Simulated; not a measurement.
**Run report: C$_{2}$H$_{3}$BCl (charge −1), single-point calculation**

C$_{2}$H$_{3}$BCl, charge −1, computed with RKS B3LYP-D4/def2-TZVPPD.

The geometry comes from this level: PBE0-D4/def2-TZVPD.

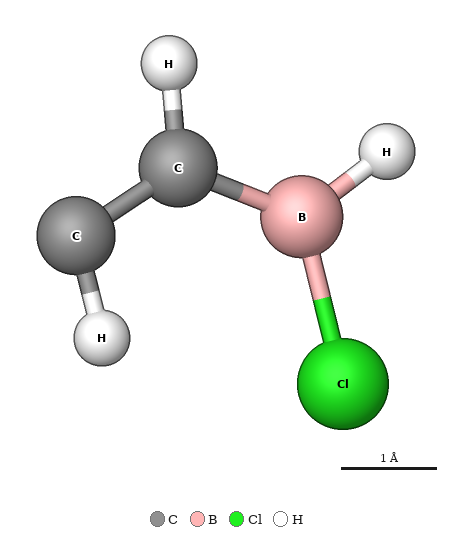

*The structure (ball-and-stick view, seen at a tilt).*

Bond lengths as drawn: B–C 1.49 Å, B–Cl 1.82 Å, B–H 1.21 Å, C–C 1.39 Å and C–H 1.10 to 1.11 Å.

Summary:

```csv
quantity,value
outcome,converged
total energy,−15323.5977 eV
mean-field energy,−15323.3364 eV
dispersion energy,−0.2613 eV
SCF solution under orbital rotations,stable
hardware,"2 threads of Arm Neoverse V2, 23 GiB of memory available, shared host"
wall time,3.8 s (CPU time 7.4 s)
peak memory,0.44 GiB
```

The input:
```yaml
crystal:
  periodic: [false, false, false]
  atoms:
    - {symbol: C, position_ang: [-1.403738, 0.927703, 0.098083]}
    - {symbol: C, position_ang: [-0.182773, 0.470754, 0.565717]}
    - {symbol: B, position_ang: [0.755064, -0.507128, -0.065488]}
    - {symbol: Cl, position_ang: [0.443769, -1.322483, -1.656916]}
    - {symbol: H, position_ang: [-1.588723, 0.424062, -0.877681]}
    - {symbol: H, position_ang: [0.165446, 0.868510, 1.533169]}
    - {symbol: H, position_ang: [1.810954, -0.861419, 0.403115]}
basis:
  gaussian: {orbitals: "def2-TZVPPD.json"}
total_charge: -1
hamiltonian: {xc: {name: B3LYP}, dispersion: d4}
```

Run as:
```bash
dft run in.yaml --threads 2 --pin off --events-out ev --progress --plain --max-ram 4352MiB
```

Output:
```
Functional definition: B3LYP
  name "B3LYP"
  cite "Stephens, Devlin, Chabalowski & Frisch, J. Phys. Chem. 98, 11623 (1994) doi:10.1021/j100096a001"
  cite "Becke, Phys. Rev. A 38, 3098 (1988) doi:10.1103/PhysRevA.38.3098"
  cite "Lee, Yang & Parr, Phys. Rev. B 37, 785 (1988) doi:10.1103/PhysRevB.37.785"
  cite "Vosko, Wilk & Nusair, Can. J. Phys. 58, 1200 (1980) doi:10.1139/p80-159"
  parameter a0 = 0.2
  parameter ax = 0.72
  parameter ac = 0.81
  exchange = (1 - a0 - ax)*slater_x + ax*b88_x + a0*exact_x
  correlation = (1 - ac)*vwn_rpa_c + ac*lyp_c
1024 factors; their error is unknown
mean field evaluation 1: about -15317.5806 eV, gradient 4.4e1 eV
mean field evaluation 2: about -15264.3235 eV, gradient 1.1e2 eV
mean field evaluation 4: about -15322.9264 eV, gradient 1.2e1 eV
mean field evaluation 8: about -15323.3188 eV, gradient 2.3e-1 eV
mean field evaluation 16: about -15323.3361 eV, gradient 2.6e-4 eV
mean field -15323.33614428 eV, -563.1222167721 hartree, gradient 6.3e-5 eV, S^2 0.000000; 0 other end points of the search recorded, 0 dependent functions left out
reference -15323.33641388 eV, -563.1222266796 hartree; 19, 19 occupied and 194, 194 virtual orbitals, 1024 factors
Total energy: -15323.59773626 eV, -563.1318300999 hartree
```
